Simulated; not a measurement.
# Electron–phonon scattering in BaAs2Pd2 (P4/mmm), part 2 of 4

Question: is the lattice of BaAs2Pd2 (P4/mmm) stable, and if so, what are its coupling constant and resistivity?

DFT PBEsol, scalar-relativistic, plane waves, PAW.

So far. Step 2 (Relaxation): The largest force is now 2.0e-4 eV/Å and the largest stress component 0.018 GPa. Step 3 (Tight relaxation): The largest force is now 1.1e-4 eV/Å and the largest stress component 0.0012 GPa, small enough for phonons. The relaxed cell has a = 4.324, c = 5.636 Å (conventional setting).

### 4. Electron–phonon run: q 2×2×2, k 6×6×6, scattering 12×12×8

Phonons, couplings and the Boltzmann equation in one run.

Input file input.yaml:

```yaml
crystal:
  lattice:
    - [4.3236967171, 0.0, 0.0]
    - [0.0, 4.3236967171, 0.0]
    - [0.0, 0.0, 5.6358188877]
  atoms:
    - { symbol: Ba, position: [0.0, 0.0, 0.0] }
    - { symbol: As, position: [0.5, 0.5, 0.7394792331] }
    - { symbol: As, position: [0.5, 0.5, 0.2605207669] }
    - { symbol: Pd, position: [0.5, 0.0, 0.5] }
    - { symbol: Pd, position: [0.0, 0.5, 0.5] }
kpoints:
  mp_grid: { grid: [6, 6, 6] }
hamiltonian:
  xc: pbesol
scf:
  occupations: { method: methfessel_paxton, width: 0.2 }
output:
  eigenvalues: true
phonons:
  method: dfpt
  qmesh: [2, 2, 2]
  temperatures: { t_max: 1000, t_step: 50 }
  qpath:
    path:
      - [[0.0, 0.0, 0.0], [0.0, 0.5, 0.0], [0.5, 0.5, 0.0], [0.0, 0.0, 0.0], [0.0, 0.0, 0.5], [0.0, 0.5, 0.5], [0.5, 0.5, 0.5], [0.0, 0.0, 0.5]]
      - [[0.0, 0.5, 0.0], [0.0, 0.5, 0.5]]
    npoints: 6
  electrical_resistivity:
    mesh: [12, 12, 8]
    temperatures: [20.0, 50.0, 80.0, 100.0, 150.0, 200.0, 273.0, 300.0, 400.0, 500.0, 600.0, 800.0]
  superconductivity: { mesh: [12, 12, 8] }
```

Launch:

```
$ dft run input.yaml --threads 16 --pin off --max-ram 61440MiB --backend cuda --events-out ev --progress --plain --runs-dir out --max-vram 78GiB
```

Numbers of over 12 decimals in the logs are rounded to 6 here.

The log of the run:

```text
Warning: phonons: the dynamical matrix that this run interpolates holds no multipole term above the dipole-dipole one, and a site of this crystal is no centre of inversion, so its interpolated transverse optical and acoustic branches and sound speeds can stay off near Gamma, and the density of states and the thermodynamics with them. What a run solves at a wave vector of phonons.qpoints, Gamma apart, where the deck admits one, is free of this, and under fd what a larger phonons.supercell samples
[...]
Crystal: 5 atoms, lattice volume = 105.358 Å³
Basis set: ecut = 420 eV, 2043 PW (Γ), exchange–correlation on 60×60×80 points (8 copies of the dense FFT grid, shifted against one another)
Bands: 46, of which v1, the nominal top of the filled ones, is band 38 counted from 1 (37 counted from 0)
Symmetry: 16 space group operations
k-points: 40 of 216
[...]
SCF iter   1: F=—  HF=-29305.892711 eV  |F-HF|=—  |Δ(HF+E_count)|=         —  Δρ=6.70e-3  dr2=5.40e-2  ethr=1.77e-3  ⟨swp⟩=8.2  Hψ=7565  notcnv=0
[...]
SCF iter   2: F=—  HF=-29305.882208 eV  |F-HF|=—  |Δ(HF+E_count)|=   1.05e-2  S|Δr|=    0.00e0  Δρ=3.45e-3  dr2=1.98e-2  ethr=7.10e-5  ⟨swp⟩=2.7  Hψ=3433  notcnv=0
[...]
SCF iter  12: F=-29305.876481 eV  HF=-29305.876481 eV  |F-HF|=0.00e0  |Δ(HF+E_count)|=    0.00e0  S|Δr|=    0.00e0  Δρ=4.00e-8  dr2=2.64e-12  ethr=1.00e-12  ⟨swp⟩=10.9  Hψ=9780  notcnv=0
SCF 1 converged in 12 iterations: F = -29305.876481 eV  dr2 = 2.64e-12
[...]
SCF iter   1: F=—  HF=-29305.876275 eV  |F-HF|=—  |Δ(HF+E_count)|=         —  Δρ=1.71e-6  dr2=3.35e-9  ethr=1.04e-6  ⟨swp⟩=3.0  Hψ=11802  notcnv=0
[...]
SCF 2 converged in 8 iterations: F = -29305.876481 eV  dr2 = 6.54e-12
[...]
SCF 3 converged in 12 iterations: F = -29305.876481 eV  dr2 = 2.63e-12
[...]
SCF converged after 12 iterations
[...]
mean free path at 50 K (of a tensor a third of its trace): 69.8 nm by what each carries, 53.1 by the Fermi surface alone
  Hall coefficient in a weak field at 50 K (a third of the trace): 8.701e-11 m³/C (how far it moves between the two finest meshes is not known); by each state's relaxation time: 8.561e-11 m³/C; by a constant relaxation time: 1.727e-10 m³/C
[...]
the resistivity times a path that all electrons share, by the Fermi surface of the deck's mesh alone (a third of the trace): 2.746e-15 Ω·m²
  not converged in the mesh (λ; λ_tr; the resistivity at 20 K by 44.21 %; the resistivity at 50 K by 64.71 %; the resistivity at 80 K by 68.74 %; the resistivity at 100 K by 70.01 %; the resistivity at 150 K by 65.80 %; the resistivity at 200 K by 64.13 %; the resistivity at 273 K by 59.28 %; the resistivity at 300 K by 56.74 %; the resistivity at 400 K by 50.74 %; the resistivity at 500 K by 47.49 %; the resistivity [...]
  vibrations of 8 cells: unjudged by the run; compare a larger repeat
  the changes of the potential over all sites missed a rigid shift's by 0.00 % (the site terms' by 0.07 %)
  at the force constants' own smearing the fine mesh and the k-points of their solves give squared frequencies that differ by 17.0 % of the larger at the most, at (0, -0.5, -0.5)
--- Superconductivity: potentials and phonons of a 2×2×2 supercell ---
           mesh         λ    ħω_log (meV)  μ* declared at (meV)
        12×12×8    0.6985           9.116               11.998
          6×6×4    0.6760           9.002               11.710
  λ by the species' shares of the modes' patterns: Ba 0.1028, As 0.2321, Pd 0.3636
  with the Fermi level up to 28.7 meV (the hardest mode) off, states and modes as they are: density of states 0.7417 to 1.3901 /eV of one spin and cell, λ 0.6616 to 1.4430
  transition temperature on the deck's mesh (K), isotropic and anisotropic, restricted to the Fermi surface (FSR) and over the full bandwidth (FBW), and the last with the density of states resolved in a narrower window:
        μ*   McMillan   Allen–Dynes      iso. FSR      iso. FBW    aniso. FSR    aniso. FBW  narrow window
      0.08      4.279         4.470         4.123         4.121         4.655         4.641          4.645
      0.10      3.660         3.808         3.437         3.434         3.991         3.978          3.980
      0.12      3.078         3.191         2.818         2.818         3.388         3.379          3.378
      0.13      2.803         2.901         2.535         2.536         3.110         3.103          3.101
      0.14      2.538         2.623         2.268         2.272         2.847         2.843          2.839
      0.16      2.043         2.106         1.787         1.795         2.367         2.368          2.362
      0.20      1.210         1.242         1.028         1.044         1.582         1.594          1.583
  isotope coefficients −∂ln Tc/∂ln M under μ* = 0.13, the force constants as they are, of the isotropic transitions restricted to the Fermi surface and over the full bandwidth: Ba 0.031 and 0.031, As 0.128 and 0.127, Pd 0.250 and 0.251
  gaps at the Fermi level over the full bandwidth under μ* = 0.1, 0.995 K: 0.074 to 0.817 meV
[...]
not converged in the mesh (λ): between neighbouring meshes, the two finest first, λ moves by 3.22 % and the anisotropic transition temperature over the full bandwidth at μ* = 0.13 by 0.19 %; converged means that the two finest part by at most 2.00 % and 5.00 %
  vibrations of 8 cells: unjudged by the run; compare a larger repeat
[...]
```

It took 42 s on 1 × NVIDIA GB200 with 16 threads of Arm Neoverse V2, shared host; peak memory 3.5 GiB.

Reading the cycles: dr2 is the Hartree energy of the density residual (eV), the measure of convergence; HF is the Harris–Foulkes estimate of the energy, which meets the free energy F at convergence.

This step gave:

```
zero-point energy                                                              : 0.1121 eV/cell
share of imaginary modes in the plain interpolation between solved wavevectors : 0
highest frequency, solved or plainly interpolated                              : 232.1 cm⁻¹
Debye temperature (second moment)                                              : 246 K
resistivity at 300 K                                                           : 54.94 μΩ cm, mean of the axes
coupling constant λ                                                            : 0.6985
density of states at the Fermi level                                           : 0.7896 states/eV a spin and cell
log mean phonon energy ħω_log                                                  : 9.116 meV
transport coupling constant λ_tr                                               : 0.6064, 0.6064, 0.6282 (xx, yy, zz)
Drude plasma energy                                                            : 4.503, 4.503, 2.747 eV (xx, yy, zz)
resistivity times mean free path                                               : 17.02, 17.02, 48.35 × 10⁻¹⁶ Ω m² (xx, yy, zz)
second-moment phonon energy ħω₂                                                : 12.00 meV
```

The Eliashberg function α²F has structure finer than the step of the table below, so its rows give means over 1 meV, whole bins alone (the curve runs from 0.112 to 28.6 meV). Peaks (meV: height): α²F 5.7: 0.417, 8.2: 0.364, 10.0: 0.296, 12.9: 0.154, 19.0: 0.337, 20.5: 0.396, 27.3: 0.159; α²F tr 5.7: 0.316, 8.2: 0.373, 9.5: 0.248, 19.6: 0.232, 20.5: 0.4, 21.4: 0.291, 27.5: 0.153.

Table of Eliashberg function α²F by phonon energy; means over each step:

```csv
phonon energy (meV),α²F,α²F tr
1,9.7e-5,1.7e-5
2,0.00148,5.2e-4
3,0.00483,0.00191
4,0.0161,0.00852
5,0.221,0.131
6,0.367,0.290
7,0.246,0.277
8,0.271,0.302
9,0.226,0.194
10,0.260,0.226
11,0.218,0.189
12,0.124,0.0896
13,0.118,0.106
14,0.0687,0.0654
15,0.0969,0.0946
16,0.0794,0.0880
17,0.0523,0.0406
18,0.0342,0.0263
19,0.225,0.152
20,0.228,0.189
21,0.229,0.276
22,0.118,0.166
23,0.0973,0.0700
24,0.0564,0.0465
25,0.0350,0.0394
26,0.0524,0.0496
27,0.122,0.107
28,0.0882,0.121
```

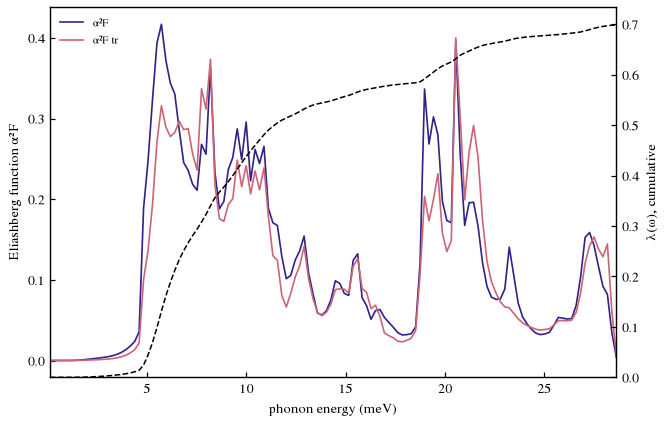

Eliashberg function α²F, plotted against phonon energy. The dashed line is the running λ.

By its own test the run is not converged in the mesh. λ = 0.699 and 54.9 μΩ cm at 300 K. The run's own test puts 57 % between its two finest meshes on the component of the resistivity at 300 K that moves most, so it is not converged.

(Continued in part 3 of 4.)

[Logs are printed without paths, hosts, clocks, repeated set-up lines and the standing remarks that a program may print on its own settings, such as how far it seeks lower states.]

[Hosts, paths, dates, database ids (printed as entryN), source tags and the programs' standing remarks are cut or masked in the printed files.]
